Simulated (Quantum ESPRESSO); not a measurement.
# TbN: parallel and opposed starts

Does TbN prefer parallel or opposed moments, or none?

Program: Quantum ESPRESSO 7.5. Level of theory: PBE with U = 3.6 eV on Tb f (atomic projectors); plane waves with SSSP 1.3 efficiency PBE potentials, no spin-orbit coupling. Results are calculated unless marked as measured.

## 1. The starting structure

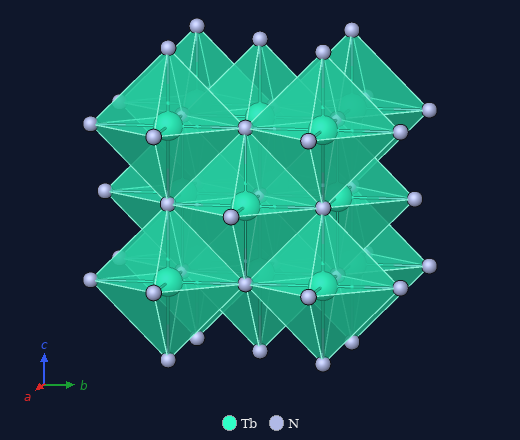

Start, viewed slightly off an axis; terbium teal, nitrogen light blue. This picture shows the conventional cell, with its axes. Some periodic images of atoms are drawn too.

Coordinates:

```cif
data_structure
_symmetry_space_group_name_H-M 'Fm-3m'
_symmetry_Int_Tables_number 225
_cell_length_a 4.9330
_cell_length_b 4.9330
_cell_length_c 4.9330
_cell_angle_alpha 90.000
_cell_angle_beta 90.000
_cell_angle_gamma 90.000
_cell_volume 120.04
loop_
_atom_site_label
_atom_site_type_symbol
_atom_site_symmetry_multiplicity
_atom_site_Wyckoff_symbol
_atom_site_fract_x
_atom_site_fract_y
_atom_site_fract_z
_atom_site_occupancy
Tb1 Tb 4 a 0.00000 0.00000 0.00000 1
N1 N 4 b 0.50000 0.00000 0.00000 1
```

The cell comes from the Crystallography Open Database.

## 2. Run 1 (ferro +)

The signs are those of the starting moments on the seeded atoms, the atoms that are given a moment.

pw.in reads:

```
&CONTROL
  calculation = 'scf'
  prefix = 'pwscf'
  outdir = './tmp'
  pseudo_dir = './pseudo'
  disk_io = 'nowf'
/
&SYSTEM
  ibrav = 0
  celldm(1) = 8
  nat = 2
  ntyp = 2
  ecutwfc = 60
  ecutrho = 480
  nbnd = 22
  occupations = 'smearing'
  smearing = 'fd'
  degauss = 0.00999582
  nspin = 2
  starting_magnetization(1) = 0.3158
  starting_magnetization(2) = 0
/
&ELECTRONS
  conv_thr = 4d-09
  electron_maxstep = 150
  mixing_beta = 0.3
/
ATOMIC_SPECIES
Tb    158.9254 Tb.paw.z_19.atompaw.wentzcovitch.v1.2.upf
N      14.0070 N.pbe-n-radius_5.UPF
CELL_PARAMETERS alat
   0.0000000000000    0.5826261857987    0.5826261857987
   0.5826261857987    0.0000000000000    0.5826261857987
   0.5826261857987    0.5826261857987    0.0000000000000
ATOMIC_POSITIONS crystal
Tb      0.0000000000    0.0000000000    0.0000000000
N       0.5000000000    0.5000000000    0.5000000000
K_POINTS automatic
8 8 8 0 0 0
HUBBARD {atomic}
U Tb-4f 3.6000
```

Started as:

```
$ OMP_NUM_THREADS=1 mpirun -n 2 pw.x -nk 2 -in pw.in > pw.out
```

The program printed:

```text
Program PWSCF v.7.5 starts

     file Tb.paw.z_19.atompaw.wentzcovitch.v1.2.upf: wavefunction(s)  6S 0P 5D 0D 4F 0F renormalized
     Message from routine setup:
     using ibrav=0 with symmetry is DISCOURAGED, use correct ibrav instead

     K-points division:     npool     =       2
     Subspace diagonalization in iterative solution of the eigenvalue problem:

     G-vector sticks info
     --------------------
     sticks:   dense  smooth     PW     G-vecs:    dense   smooth      PW
     Sum        1417     721    211                35845    12675    2109

     Using Slab Decomposition

     bravais-lattice index     =            0
     lattice parameter (alat)  =       8.0000  a.u.
     unit-cell volume          =     202.5210 (a.u.)^3
     number of atoms/cell      =            2
     number of atomic types    =            2
     number of electrons       =        24.00
     number of Kohn-Sham states=           22
     kinetic-energy cutoff     =      60.0000  Ry
     charge density cutoff     =     480.0000  Ry
     scf convergence threshold =      4.0E-09
     mixing beta               =       0.3000
     number of iterations used =            8  plain     mixing
     Exchange-correlation= PBE
                           (   1   4   3   4   0   0   0)
     Hubbard projectors: atomic
     Hubbard parameters of DFT+U (Dudarev formulation) in eV:
     U(Tb-4f) =  3.6000

     Internal variables: lda_plus_u =T, lda_plus_u_kind = 0

     Internal variables: orbital_resolved =F, hub_pot_fix =F, apply_U = F

     celldm(1)=   8.000000  celldm(2)=   0.000000  celldm(3)=   0.000000
     celldm(4)=   0.000000  celldm(5)=   0.000000  celldm(6)=   0.000000

     crystal axes: (cart. coord. in units of alat)
               a(1) = (   0.000000   0.582626   0.582626 )
               a(2) = (   0.582626   0.000000   0.582626 )
               a(3) = (   0.582626   0.582626   0.000000 )

     reciprocal axes: (cart. coord. in units 2 pi/alat)
               b(1) = ( -0.858183  0.858183  0.858183 )
               b(2) = (  0.858183 -0.858183  0.858183 )
               b(3) = (  0.858183  0.858183 -0.858183 )

     PseudoPot. # 1 for Tb read from file:
     Tb.paw.z_19.atompaw.wentzcovitch.v1.2.upf
     Pseudo is Projector augmented-wave + core cor, Zval = 19.0
     Generated using ATOMPAW code
     Shape of augmentation charge: BESSEL
     Using radial grid of 1111 points,  8 beta functions with:
                l(1) =   0
                l(2) =   0
                l(3) =   1
                l(4) =   1
                l(5) =   2
                l(6) =   2
                l(7) =   3
                l(8) =   3
     Q(r) pseudized with 0 coefficients

     PseudoPot. # 2 for N  read from file:
     N.pbe-n-radius_5.UPF
     Pseudo is Ultrasoft + core correction, Zval =  5.0
     Generated using "atomic" code by A. Dal Corso  v.5.1
     Using radial grid of 1085 points,  4 beta functions with:
                l(1) =   0
                l(2) =   0
                l(3) =   1
                l(4) =   1
     Q(r) pseudized with 0 coefficients

     atomic species   valence    mass     pseudopotential
     Tb               19.00   158.92540     Tb( 1.00)
     N                 5.00    14.00700     N ( 1.00)

     Starting magnetic structure
     atomic species   magnetization
     Tb              0.316
     N               0.000

     48 Sym. Ops., with inversion, found

   Cartesian axes

     site n.     atom                  positions (alat units)
         1        Tb     tau(   1) = (   0.0000000   0.0000000   0.0000000  )
         2        N      tau(   2) = (   0.5826262   0.5826262   0.5826262  )

     number of k points=    29  Fermi-Dirac smearing, width (Ry)=  0.0100
                       cart. coord. in units 2pi/alat
        k(    1) = (   0.0000000   0.0000000   0.0000000), wk =   0.0019531
        k(    2) = (   0.1072729   0.1072729  -0.1072729), wk =   0.0156250
        k(    3) = (   0.2145458   0.2145458  -0.2145458), wk =   0.0156250
        k(    4) = (   0.3218187   0.3218187  -0.3218187), wk =   0.0156250
        k(    5) = (  -0.4290916  -0.4290916   0.4290916), wk =   0.0078125
        [... 24 further k-points ...]

     Dense  grid:    35845 G-vectors     FFT dimensions: (  45,  45,  45)

     Smooth grid:    12675 G-vectors     FFT dimensions: (  36,  36,  36)

     Generating pointlists ...
     new r_m :   0.2403 (alat units)  1.9227 (a.u.) for type    1
     new r_m :   0.2403 (alat units)  1.9227 (a.u.) for type    2

     Initial potential from superposition of free atoms

     starting charge      23.9956, renormalised to      24.0000

     STARTING HUBBARD OCCUPATIONS:

     =================== HUBBARD OCCUPATIONS ===================
     ------------------------ ATOM    1 ------------------------
     Tr[ns(  1)] (up, down, total) =   7.00000  1.00000  8.00000
     Atomic magnetic moment for atom   1 =   6.00000
     [... lines left out ...]
     Number of occupied Hubbard levels =    8.0000

     Atomic wfc used for Hubbard projectors are NOT orthogonalized

     Starting wfcs are   36 randomized atomic wfcs
     Checking if some PAW data can be deallocated...

     Self-consistent Calculation

     iteration #  1     ecut=    60.00 Ry     beta= 0.30
     Davidson diagonalization with overlap
     ethr =  1.00E-02,  avg # of iterations =  5.9

     =================== HUBBARD OCCUPATIONS ===================
     ------------------------ ATOM    1 ------------------------
     Tr[ns(  1)] (up, down, total) =   6.99278  0.60374  7.59652
     Atomic magnetic moment for atom   1 =   6.38905
     [... lines left out ...]
     Number of occupied Hubbard levels =    7.5965

     total energy              =    -748.74348479 Ry
     estimated scf accuracy    <       1.19326415 Ry

     total magnetization       =     6.67 Bohr mag/cell
     absolute magnetization    =     6.83 Bohr mag/cell

     iteration #  2     ecut=    60.00 Ry     beta= 0.30
     Davidson diagonalization with overlap
     ethr =  4.97E-03,  avg # of iterations =  1.6

     total energy              =    -748.48863894 Ry
     estimated scf accuracy    <       2.50202222 Ry

     total magnetization       =     5.08 Bohr mag/cell
     absolute magnetization    =     5.08 Bohr mag/cell

     iteration #  3     ecut=    60.00 Ry     beta= 0.30
     Davidson diagonalization with overlap
     ethr =  4.97E-03,  avg # of iterations =  1.0

     total energy              =    -749.06073299 Ry
     estimated scf accuracy    <       0.58707252 Ry

     total magnetization       =     6.86 Bohr mag/cell
     absolute magnetization    =     7.01 Bohr mag/cell

     [... further iterations left out ...]

     iteration # 13     ecut=    60.00 Ry     beta= 0.30
     Davidson diagonalization with overlap
     ethr =  2.19E-08,  avg # of iterations =  1.9

     total energy              =    -749.11845416 Ry
     estimated scf accuracy    <       0.00000026 Ry

     total magnetization       =     6.15 Bohr mag/cell
     absolute magnetization    =     6.19 Bohr mag/cell

     iteration # 14     ecut=    60.00 Ry     beta= 0.30
     Davidson diagonalization with overlap
     ethr =  1.09E-09,  avg # of iterations =  3.9

     total energy              =    -749.11845489 Ry
     estimated scf accuracy    <       0.00000034 Ry

     total magnetization       =     6.15 Bohr mag/cell
     absolute magnetization    =     6.18 Bohr mag/cell

     iteration # 15     ecut=    60.00 Ry     beta= 0.30
     Davidson diagonalization with overlap
     ethr =  1.09E-09,  avg # of iterations =  1.0

     total energy              =    -749.11845489 Ry
     estimated scf accuracy    <       0.00000006 Ry

     total magnetization       =     6.15 Bohr mag/cell
     absolute magnetization    =     6.18 Bohr mag/cell

     iteration # 16     ecut=    60.00 Ry     beta= 0.30
     Davidson diagonalization with overlap
     ethr =  2.68E-10,  avg # of iterations =  1.1

     Magnetic moment per site  (integrated on atomic sphere of radius R)
     atom   1 (R=0.240)  charge= 15.4143  magn=  6.0756
     atom   2 (R=0.240)  charge=  5.2836  magn= -0.0159

     End of self-consistent calculation

     =================== HUBBARD OCCUPATIONS ===================
     ------------------------ ATOM    1 ------------------------
     Tr[ns(  1)] (up, down, total) =   6.99907  0.96267  7.96173
     Atomic magnetic moment for atom   1 =   6.03640
     [... lines left out ...]
     Number of occupied Hubbard levels =    7.9617

     [... lines left out ...]
     the Fermi energy is    15.8638 ev

!    total energy              =    -749.11845494 Ry
     estimated scf accuracy    <          1.6E-09 Ry
     smearing contrib. (-TS)   =      -0.01772987 Ry
     internal energy E=F+TS    =    -749.10072508 Ry

     The total energy is F=E-TS. E is the sum of the following terms:
     one-electron contribution =    -100.29335207 Ry
     hartree contribution      =      68.43048943 Ry
     xc contribution           =     -31.32278646 Ry
     ewald contribution        =    -212.05771137 Ry
     Hubbard energy            =       0.09807121 Ry
     one-center paw contrib.   =    -473.95543582 Ry

     total magnetization       =     6.15 Bohr mag/cell
     absolute magnetization    =     6.18 Bohr mag/cell

     convergence has been achieved in  16 iterations

=------------------------------------------------------------------------------=
   JOB DONE.
=------------------------------------------------------------------------------=
```

Run time: 51 s. Hardware: 2 MPI ranks of Arm Neoverse V2, shared host; peak memory 0.52 GiB; 1.7 min of CPU time.

Spin moment in the atom's sphere by atom:

```
atom  spin moment in the atom's sphere (μB)
 Tb1                                   6.08
  N2                                  -0.02
```

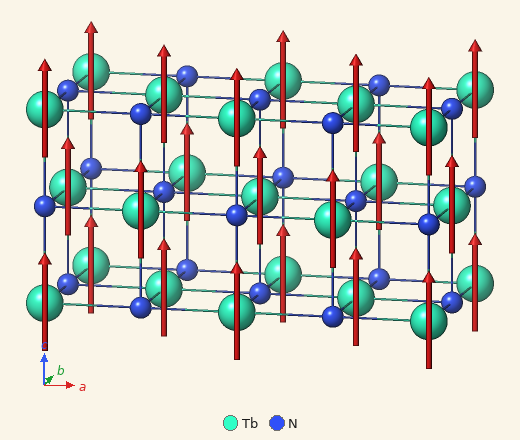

Spin moment in the atom's sphere as arrows, the longest 6.08 μB. Up and down stand for the sign. Arrows give size and sign along the axis of quantisation, drawn up and down the page. 2×1×1 conventional cells are drawn. Some periodic images of atoms are drawn too.

This step gave:

| Quantity | Value |
| --- | --- |
| smearing term TS | 0.2412 eV |
| magnetization | 6.146 μB |
| absolute magnetization | 6.183 μB |
| final state | ferromagnetic |

[end of part 1 of 2]

[Logs and program files are shortened in this print: banners, set-up blocks, solver, clock and traceback lines can be left out without a mark of their own.]

[Logs are printed without paths, hosts, clocks, repeated set-up lines and the standing remarks that a program may print on its own settings, such as how far it seeks lower states.]

[Hosts, paths, dates, database ids (printed as entryN), source tags and the programs' standing remarks are cut or masked in the printed files.]

[Where a cell is said to come from a database of computed structures, the database is the Materials Project.]
